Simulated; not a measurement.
# P: zone-centre modes as displacements

P in the orthorhombic space group Cmce. Drawn are two of the zone-centre modes. The arrows give direction and relative size of each atom's displacement. Modes computed with PBE by linear response (a plane-wave cutoff of 420 eV and 10 × 10 × 8 k-points), at the computed lattice constants.

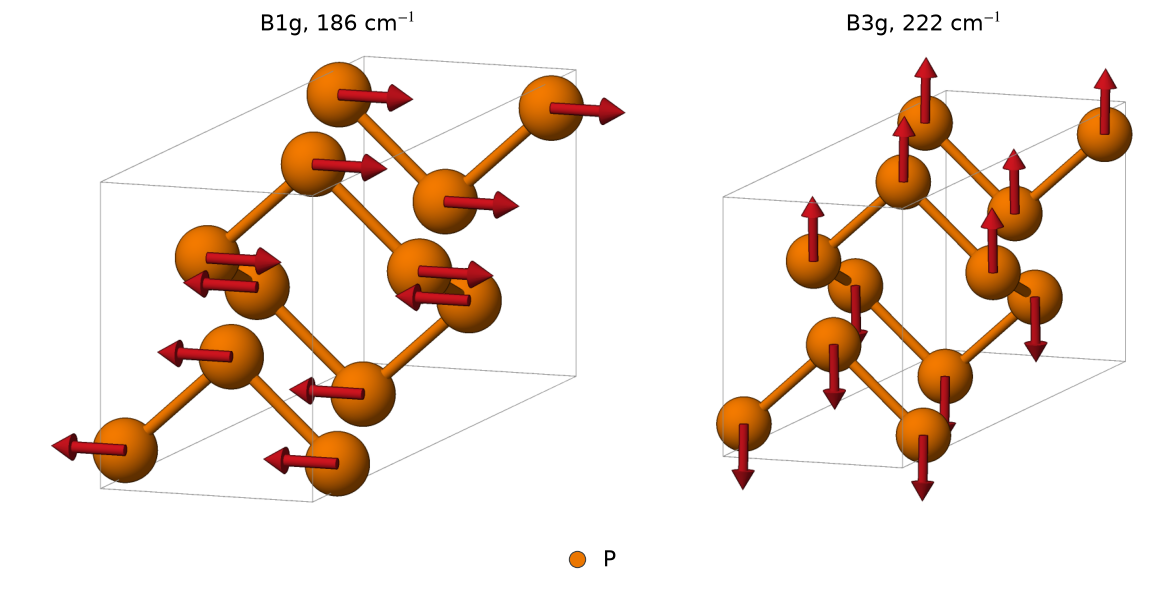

The B1g mode at 186 cm⁻¹. The B3g mode at 222 cm⁻¹.

Cost of the run (DFPT phonons, PBE, P, 4 atoms, k-mesh 10×10×8, cutoff 420 eV): 51 s of wall time on 4 threads of Intel Xeon at 2.50GHz (Skylake/Cascade Lake), shared host.
